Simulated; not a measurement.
# Magnetic orders of Gd

Gadolinium (Gd) in the hexagonal space group P6₃/mmc, a = 3.636 Å and c = 5.783 Å. Several collinear patterns were run to self-consistency, and a Heisenberg model was made from the exchange couplings of one of them. Level: PBEsol+U, with U = 6 eV on Gd f.

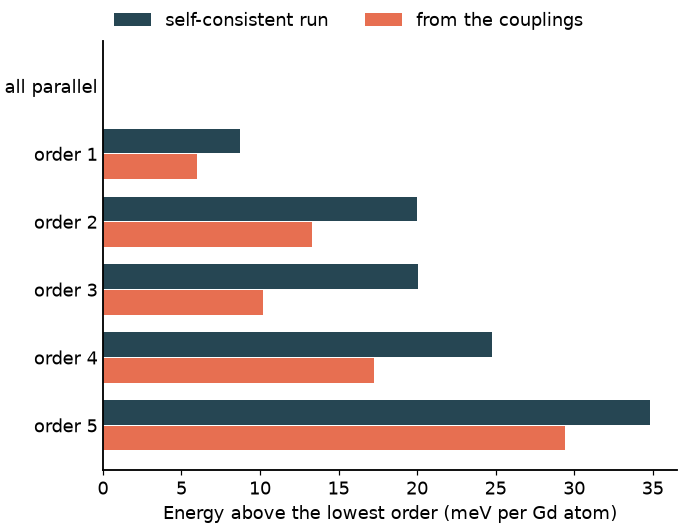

The table tells how many Gd neighbours at a given distance are antiparallel, for the strongest couplings that tell these orders apart (J in meV). Turning one neighbour from parallel to antiparallel adds 2J to the energy per atom. Other couplings, not listed, change the energies by up to 3.65 meV.

| order | of 6 at 3.57 Å (J = 1.14) | of 6 at 3.64 Å (J = 1.39) | of 6 at 5.10 Å (J = −0.81) | of 12 at 8.10 Å (J = 0.24) | of 12 at 8.55 Å (J = 0.11) | self-consistent (meV) | from couplings (meV) |
| --- | --- | --- | --- | --- | --- | --- | --- |
| all parallel | 0 | 0 | 0 | 0 | 0 | 0.00 | 0.00 |
| order 1 | 3 | 0 | 3 | 6 | 12 | 8.73 | 6.01 |
| order 2 | 6 | 0 | 6 | 12 | 0 | 20.0 | 13.3 |
| order 3 | 2 | 4 | 6 | 4 | 8 | 20.1 | 10.2 |
| order 4 | 3 | 4 | 3 | 6 | 4 | 24.8 | 17.2 |
| order 5 | 4 | 4 | 0 | 8 | 8 | 34.8 | 29.4 |

Of the six collinear orders, the one with all moments parallel is lowest. Order 5 costs the most, 34.8 meV. Other patterns weren't tried. A model of fixed couplings doesn't carry over well here: taken from small rotations in the lowest state, they are off by up to 9.93 meV, and they swap order 2 and order 3. The measured Curie temperature is about 293 K (arXiv:2107.11370).

Values given without a source come from calculations.

Wall times of the underlying runs (PBEsol+U, spin-polarised, Gd, cutoff 420 eV), all on 4 threads of Arm Neoverse V1, shared host:

| run | atoms | k-mesh | runs | wall time |
| --- | --- | --- | --- | --- |
| SCF | 2 | 12×12×8 | 2 | 15 to 36 s each |
| SCF | 4 | 12×12×4 | 1 | 30 s |
| SCF | 4 | 12×6×8 | 2 | 1.7 min each |
| SCF | 4 | 14×7×14 | 1 | 2.5 min |
| SCF, exchange couplings and bands, from a saved state | 2 | 12×12×8 | 1 | 30 min |

Each time is that of one step. Some steps read the files of earlier runs, which need not all be listed here.
